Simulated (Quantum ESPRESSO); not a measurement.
# Al: Eliashberg function

Aluminum (Al, space group Fm3̄m, No. 225), with a = 3.975 Å. Computed with LDA in Quantum ESPRESSO: phonons by linear response on 4 × 4 × 4 wavevectors, at the computed lattice constants.

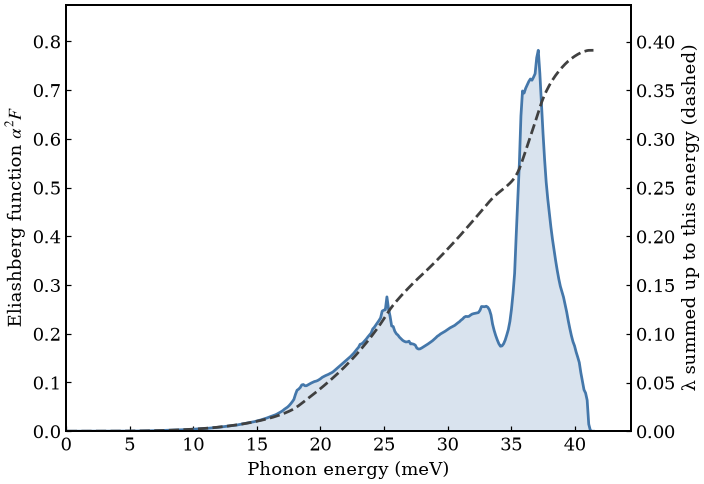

α²F counts the phonons at each energy, weighted by how strongly they scatter electrons at the Fermi level; λ is twice the integral of α²F(ω)/ω. The dashed line ends at λ = 0.39. Half of it comes from phonons under 30.6 meV, although α²F peaks at 37.1 meV: each phonon counts with one over its energy. The logarithmic mean of the phonon energies, weighted by the coupling, is 28.6 meV.

Measured cost of this study's runs, whether or not they are used above (LDA, Al, 1 atom, k-mesh 16×16×16, cutoff 44 Ry, q-mesh 4×4×4), on shared hosts:

| program | run | hardware | wall time |
| --- | --- | --- | --- |
| Quantum ESPRESSO's ph.x | phonons by linear response | 2 MPI ranks of Intel Xeon Platinum 8488C (Sapphire Rapids) | 8.7 min |
| Quantum ESPRESSO's matdyn.x | phonon density of states, Eliashberg function | 1 thread of Intel Xeon Platinum 8488C (Sapphire Rapids) | 16 s |

Each time is that of one step. Some steps read the files of earlier runs, which need not all be listed here.

[This study's Quantum ESPRESSO runs used version 7.5.]
